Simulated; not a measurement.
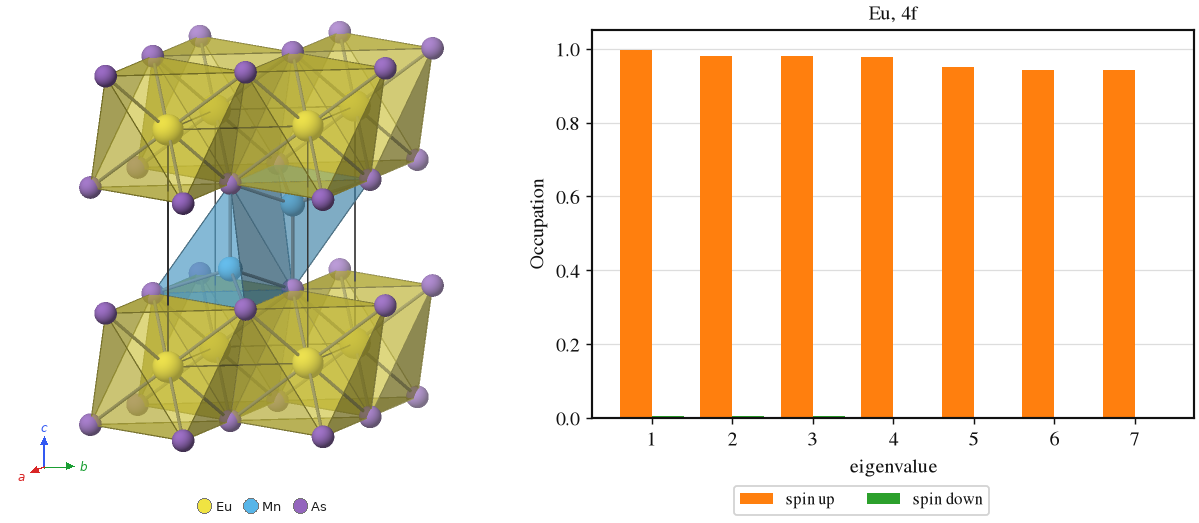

Eigenvalues of the local occupation matrix of the f shell (Löwdin-orthogonalised atomic projectors). The structure is drawn too.

Input of the run:

```
crystal:
  lattice:
    - [4.30124286, 0.0, 0.0]
    - [-2.15062143, 3.72498558, 0.0]
    - [0.0, 0.0, 7.24900454]
  atoms:
    - { symbol: Eu, position: [0.0, 0.0, 0.0], spin: 7.0 }
    - { symbol: Mn, position: [0.3333333333, 0.6666666667, 0.62], spin: 3.5 }
    - { symbol: Mn, position: [0.6666666667, 0.3333333333, 0.38], spin: 3.5 }
    - { symbol: As, position: [0.3333333333, 0.6666666667, 0.26] }
    - { symbol: As, position: [0.6666666667, 0.3333333333, 0.74] }
basis:
  ecutwfc: 420
kpoints:
  mp_grid: { grid: [6, 6, 4] }
hamiltonian:
  xc: pbe
scf:
  occupations: { method: gaussian, width: 0.1 }
  lower_state_search: "off"
output:
  forces: true
  stress: true
  eigenvalues: true
  populations: true
  hubbard: { sites: [{ species: Eu, l: f }] }
magnetization:
  spin_polarized: true
```

Launched with:
```bash
dft run input.yaml --threads 8 --pin off --max-ram 14336MiB --backend cpu --events-out ev --progress --plain --runs-dir out
```

What configuration do these occupations show?

Counting eigenvalues over 0.6 as filled, Eu has 7 filled f states (f⁷), 7 up and 0 down; the eigenvalues sum to 6.8.

The run may have settled in a state above the lowest, so this need not be the ground state. The k mesh is coarse for this system. Spin-orbit coupling is left out, which matters for Eu. Open shells can settle in several states, and this one need not be the lowest.

The PBE single point behind this (5 atoms in its input) took 6.1 s (wall time) on 8 threads of Arm Neoverse V2, with a peak memory of 0.75 GiB. The host was shared with other jobs. The program was a development build.
